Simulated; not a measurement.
# Na2WO4 (Fd-3m): H_i (bond centre, by O), q = +1, part 2 of 2

How does the lattice of Na2WO4 (Fd-3m) respond to H_i (bond centre, by O) at charge +1, and which states lie at the filling edge? The model is a cell of 56 host atoms with 1 H put in.

Plane-wave PAW DFT, PBEsol; relaxation and single points of a defect supercell at fixed charge in a uniform background.

So far: Starting point; Relaxing the atoms, PBEsol.

## 2. Relaxing the atoms, PBEsol (continued)

Level of this step: plane-wave PAW DFT, PBEsol; relaxation of all atoms of a defect supercell at fixed charge in a uniform background.

Relaxation path:

```csv
step,energy less that of the first step (eV),largest force component (eV/Å)
1,0.0000,53.1824
2,-15.4046,8.2461
3,-17.8886,3.9248
4,-19.0000,2.8907
5,-19.5889,3.0607
6,-20.3596,3.3432
7,-21.5321,4.3443
8,-22.4810,2.9841
9,-23.0253,1.7213
10,-23.2385,0.6644
11,-23.3843,0.2823
12,-23.4401,0.2794
13,-23.4561,0.1549
14,-23.4596,0.0735
15,-23.4607,0.0330
16,-23.4610,0.0259
17,-23.4610,0.0524
18,-23.4610,0.0259
19,-23.4610,0.0524
20,-23.4611,0.0064
```

Relaxation steps 17, 19 were tried and not accepted.

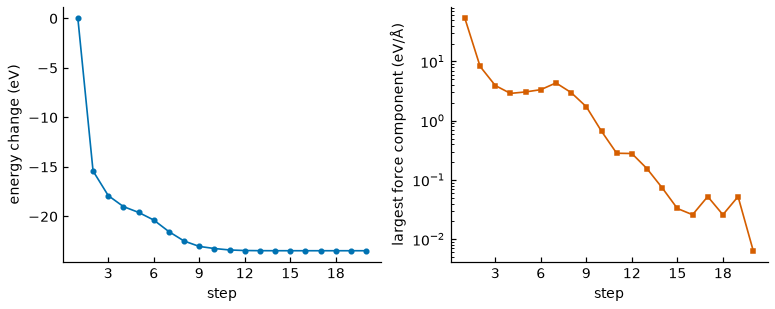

Energy and largest force along the relaxation.

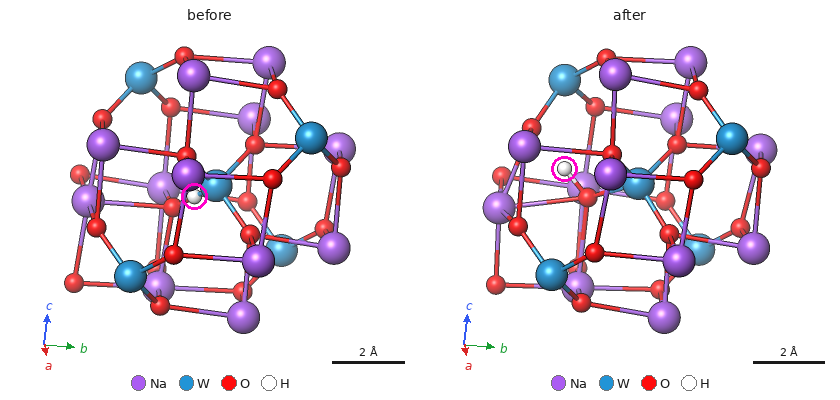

Before and after: the atoms that start within 5 Å of the centre. H57, which moves most, is ringed if it is among them.

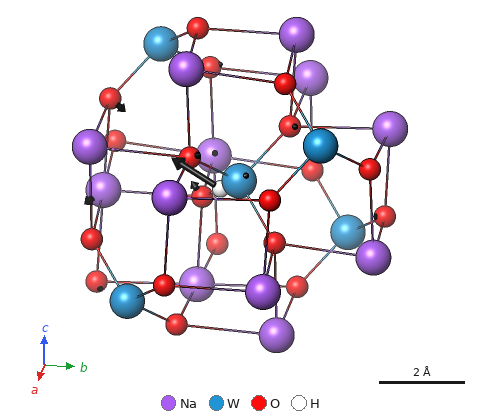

Displacements in the relaxation from the typed sites near the centre, scaled, the mean shift taken out; the longest in the cell stands for 1.65 Å.

The atoms that moved most (Å, from the sites as typed, ahead of the random displacement, the mean shift of all atoms taken out):

```
atom      dx      dy      dz  length
 H57  -0.635  -1.450   0.482   1.654
 Na5  -0.003  -0.257  -0.242   0.352
 O25   0.013   0.268  -0.219   0.346
 O53  -0.013  -0.187   0.257   0.318
 O47   0.073   0.142   0.089   0.183
 O29  -0.023   0.119   0.038   0.127
 W24   0.058   0.059   0.077   0.113
 Na1  -0.107  -0.008  -0.035   0.113
```

The largest force component ends at 0.0064 eV/Å, within the tolerance of 0.01 eV/Å. The energy fell by 23.46 eV, counted from the randomly displaced start.

Neighbours of H57 at the end:

| atom | distance (Å) |
| --- | --- |
| O53 | 1.058 |
| O25 | 1.512 |
| Na5 | 2.169 |
| W24 | 2.366 |
| W17 | 2.559 |
| O29 | 2.683 |
| Na1 | 2.753 |
| O47 | 2.759 |

## 3. Single point

This run also reports how far each state near the gap is spread.

File qp1.point/input.yaml:

```yaml
crystal:
  checkpoint: "../qp1.relax_smeared.run"
  host: checkpoint
total_charge: 1
basis:
  ecutwfc: 420
  xc_grid: 2
hamiltonian:
  xc: pbesol
kpoints:
  mp_grid: { grid: [1, 1, 1] }
scf:
  occupations: { method: fermi_dirac, width: 0.01 }
  max_iter: 80
output:
  forces: true
  eigenvalues: true
  charged_corrections:
    epsilon: 2.87
    static_epsilon: 6.09
    defect_position: [0.442943, 0.442943, 0.442943]
  eigenstates: { localisation: true }
  populations: true
  band_densities: [{ bands: [v1, v1] }, { bands: [c1, c1] }]
  write_density: true
  write_potential: true
  volumetric_format: npy
checkpoint:
  read: "../qp1.relax_smeared.run"
  write: "../qp1.point.run"
  compress: false
  write_wavefunctions: false
  write_every: 100000
```

The run is started by

```console
$ dft run input.yaml --threads 4 --pin off --max-ram 7536MiB --backend cpu --events-out ev --progress --plain --runs-dir out
```

Numbers of over 12 decimals in the logs are rounded to 6 here.

Log:

```text
[...]
crystal.checkpoint: the structure is that of <dir>, a `relax` run, at its step 20: its result, under pbesol at a charge of 1 e; 57 atoms read, 0 with a starting moment; crystal.structure_sha256 for this input is
[...]
Crystal: 57 atoms, lattice volume = 755.835 Å³
Basis set: ecut = 420 eV, 14771 PW (Γ), exchange–correlation on 128×128×128 points (8 copies of the dense FFT grid, shifted against one another)
Bands: 281, of which v1, the nominal top of the filled ones, is band 224 counted from 1 (223 counted from 0)
Symmetry: 1 space group operations
[...]
k-points: 1
[...]
Stability of the state it starts from, as read at its close in the unpolarized treatment: not read negative (Ritz values of 1 − χ₀K, real part plus size of imaginary part, from 1.1 to 1.7, by its mixing steps under no symmetry)
[...]
SCF iter   1: F=—  HF=-123675.304503 eV  |F-HF|=—  |Δ(HF+E_count)|=         —  Δρ=3.41e-6  dr2=7.93e-8  ethr=5.60e-11  ⟨swp⟩=3.0  Hψ=442  notcnv=0
[...]
SCF iter   2: F=-123675.304503 eV  HF=-123675.304503 eV  |F-HF|=1.05e-9  |Δ(HF+E_count)|=   4.39e-9  Δρ=1.71e-6  dr2=2.58e-8  ethr=1.77e-11  ⟨swp⟩=9.0  Hψ=1531  notcnv=0
SCF 1 converged in 2 iterations: F = -123675.304503 eV  dr2 = 2.58e-8
[...]
SCF converged after 2 iterations
Free energy (F): -123675.304503 eV
[...]
Internal energy: -123675.304503 eV  (E = F + TS)
E sigma→0 (E₀):  -123675.304503 eV
Fermi energy:    6.581375 eV
[...]
--- Forces (eV/Å), atoms counted from 1 ---
  atom   1  Na     0.00073953     0.00011695     0.00041377
  atom   2  Na    -0.00025327    -0.00085424     0.00019983
  [... 6 atoms left out ...]
  atom   9  Na     0.00057470    -0.00008319     0.00012849
  [... 14 atoms left out ...]
  atom  24  W     -0.00269342    -0.00459076    -0.00070134
  atom  25  O      0.00295085    -0.00018035    -0.00633011
  [... 8 atoms left out ...]
  atom  34  O     -0.00013502    -0.00023820    -0.00027836
  [... 7 atoms left out ...]
  atom  42  O     -0.00274920     0.00149384     0.00149049
  [... 4 atoms left out ...]
  atom  47  O      0.00026651     0.00027581     0.00079768
  [... 4 atoms left out ...]
  atom  52  O      0.00244761     0.00167660    -0.00272380
  atom  53  O      0.00244048     0.00126153     0.00420815
  [... 3 atoms left out ...]
  atom  57  H      0.00383530    -0.00050445    -0.00017044
  max |Σ_I F_I| component: 2.15e-4 eV/Å
--- Charged-cell corrections in eV (Makov–Payne, q = +1.000 e, ε = 2.870 of the electrons, 6.090 with the ions) ---
[...]
E_corr1          = +0.781392  (monopole, q²α_M/2εL)
  F Makov-Payne    = n/a  (the rows are of the electrons' constant alone; dft place-levels tells what screens the charge)
[...]
--- Band table (eV) ---
[...]
--- Löwdin populations: 57 sites ---
  site symbol       q [e]
     0     Na      8.2597
     1     Na      8.2622
  [... 6 atoms left out ...]
     8     Na      8.2587
  [... 14 atoms left out ...]
    23      W     12.2283
    24      O      6.7338
  [... 8 atoms left out ...]
    33      O      6.7349
  [... 7 atoms left out ...]
    41      O      6.6552
  [... 4 atoms left out ...]
    46      O      6.6431
  [... 4 atoms left out ...]
    51      O      6.6544
    52      O      6.6930
  [... 3 atoms left out ...]
    56      H      0.6654
  spilling = 0.004532 (of n_electrons = 448.000000)
--- Band densities, each state counted as filled ---
  window                                       electrons  max residual (eV)  cut levels
  bands: [v1, v1]                               2.000000             2.7e-9           0
  bands: [c1, c1]                               2.000000             4.4e-5           0
```

It took 2.4 s on 4 threads of Intel Xeon Platinum 8488C (Sapphire Rapids), shared host; peak memory 0.97 GiB.

From eigenstates.tsv, first k-point; energies on the run's zero. The participation number counts the atoms that a state is spread over, of 57; bands count from 0.

```
spin  band  energy (eV)  occupation  participation  largest share on  share
both   218        4.365        2.00           18.9               O30   0.12
both   219        4.381        2.00           20.6               O40   0.10
both   220        4.408        2.00           14.3               O27   0.12
both   221        4.451        2.00           19.4               O32   0.10
both   222        4.456        2.00           16.1               O36   0.11
both   223        4.461        2.00           18.7               O32   0.08
both   224        8.695        0.00            3.8               W24   0.47
both   225        9.043        0.00            3.2               W24   0.52
both   226        9.308        0.00           27.1               W17   0.12
both   227        9.473        0.00            5.7               W17   0.39
both   228        9.533        0.00            4.5               W17   0.44
```

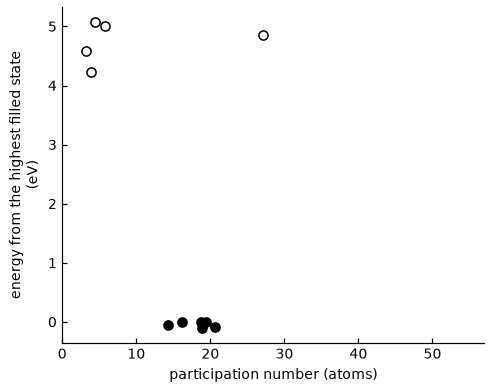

States next to the filling edge at the first k-point: energy against spread. Filled marks are occupied, open marks empty.

Under PBEsol at the zone centre alone, the highest filled state is spread over 19 of 57 atoms, and the lowest empty one, 4.23 eV above it, is spread over 4 of 57 atoms.

Valence electrons by atom (Löwdin), nearest atoms first, with the excess over far atoms of the same element, which can also hold differences between inequivalent host sites (the log counts sites from 0):

```
atom  distance from the centre (Å)  electrons  excess
 O53                          0.92      6.693  -0.036
 W24                          1.01     12.228  -0.030
 H57                          1.66      0.665       -
 O52                          2.24      6.654  -0.075
 O42                          2.31      6.655  -0.074
 O47                          2.34      6.643  -0.086
 O25                          3.05      6.734   0.005
 Na9                          3.08      8.259  -0.003
```

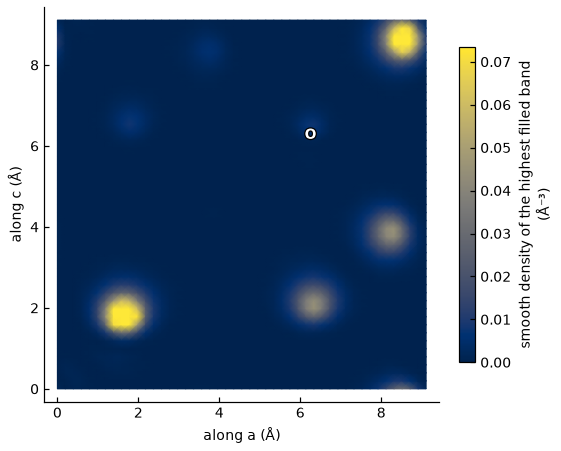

Smooth density of the highest filled band in the ac plane at fractional y = 0.443, through the centre, with atoms of O within 0.45 Å of it.

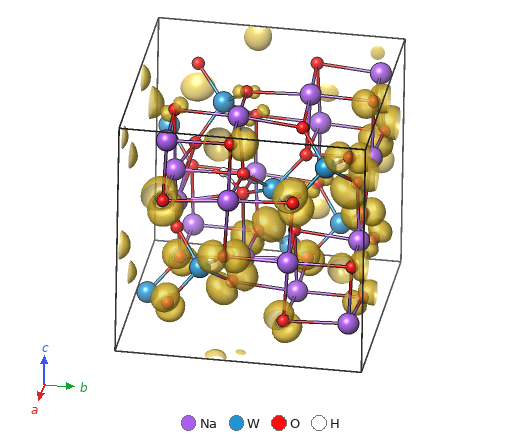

Surface of smooth density of the highest filled band = 0.014 Å⁻³, which holds about 70 % of the integral of its size.

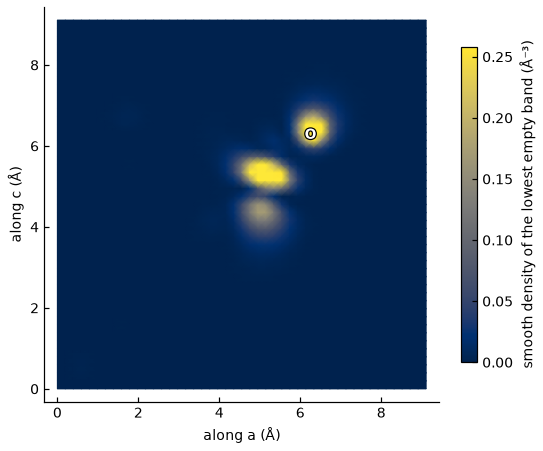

Smooth density of the lowest empty band in the ac plane at fractional y = 0.443, through the centre, with atoms of O within 0.45 Å of it.

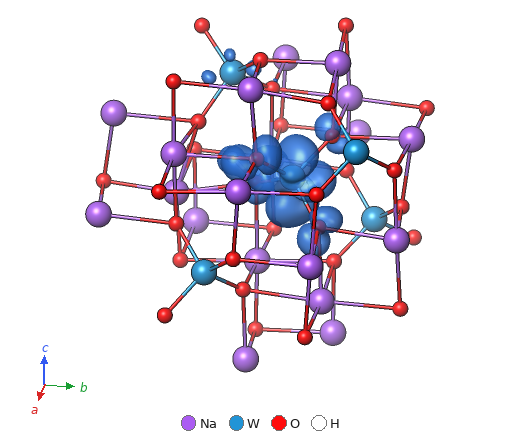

Surface of smooth density of the lowest empty band = 0.035 Å⁻³, which holds about 70 % of the integral of its size. Atoms within 5.5 Å of the centre are drawn.

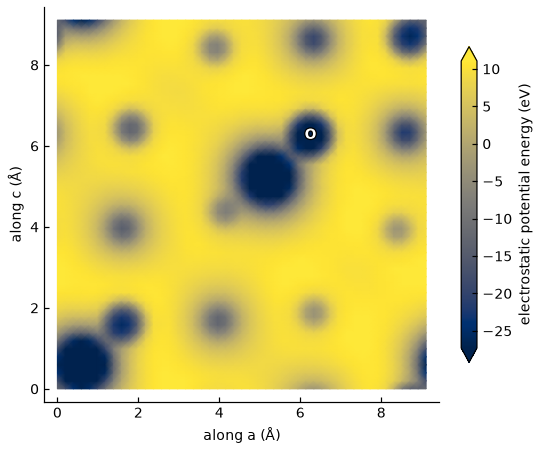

Electrostatic potential energy in the ac plane at fractional y = 0.443, through the centre, with atoms of O within 0.45 Å of it. With pseudopotentials it is smooth inside the atoms' cores, unlike the true potential.

From the caveats of place-levels on the PBEsol run of this state at the zone centre alone, each cut to its opening words:

- charge +1: it parts from the run at its places by a charge that spreads by about 2 Å along one vector (1.6 Å or more is wide), by the spins about the atoms, where the [...]
- charge +1: its only k-point is the zone centre, where a defect's energies can be off by tenths of an eV or more
- charge +1: its alignment with the host at atomic sites is doubtful: the mean over the far sites moves by +0.0843 eV from their farther parts to their nearer, more than [...]
- charge +1: its displacements don't fall off away from the defect: farther atoms stand 0.043 Å off the host's places

## 4. Summary of results

```json
{
  "charge": "+1",
  "total moment": "none, the run has no spin polarisation",
  "energy gained in the first finished relaxation of this state as set up": "23.46 eV, from the start as set up",
  "largest displacement from the places given at the start": "1.65 Å",
  "neighbours of H57": "O 1.06, O 1.51, Na 2.17, W 2.37, W 2.56, O 2.68 Å",
  "highest filled state at the first k-point": "spread over 19 of 57 atoms",
  "lowest empty state at the first k-point": "4.23 eV above it, spread over 4 of 57 atoms"
}
```

At charge +1 the cell relaxes by 23.46 eV from its start (a figure that depends in part on that start) in its first finished relaxation; after the last one (PBEsol) atoms stand up to 1.65 Å from the places given at the start; at the first k-point the highest filled state is spread over 19 of 57 atoms and the lowest empty one lies 4.23 eV above it. place-levels (PBEsol) holds charge +1 at 0 μB. The energy fell by 23.461 eV from the randomly displaced start; against the sites as typed, H57 ends farthest off, by 1.65 Å, once the mean shift is taken out. H57 ends 1.66 Å from where it was put, so the defect's name tells the start alone. Against a neutral run at the same places, place-levels reads the difference in charge as wide (1.95 Å where it is widest against the cell, wide from 1.58 Å); the carrier so read can be that of either run. Limits: sampling at the zone centre alone can move energies of charged and open-shell states by tenths of an eV or more in cells of this size; PBEsol makes the gap too small and tends to spread out bound carriers; spin–orbit coupling, which can matter with heavy atoms, is left out.

[Logs are printed without paths, hosts, clocks, repeated set-up lines and the standing remarks that a program may print on its own settings, such as how far it seeks lower states.]

[Hosts, paths, dates, database ids (printed as entryN), source tags and the programs' standing remarks are cut or masked in the printed files.]

[A defect's name tells the site on which it was built; relaxed atoms can leave that site.]

[For some hosts the program warned that the k-mesh of the response run may be too coarse for force constants and the static dielectric constant; such warnings are not shown here.]
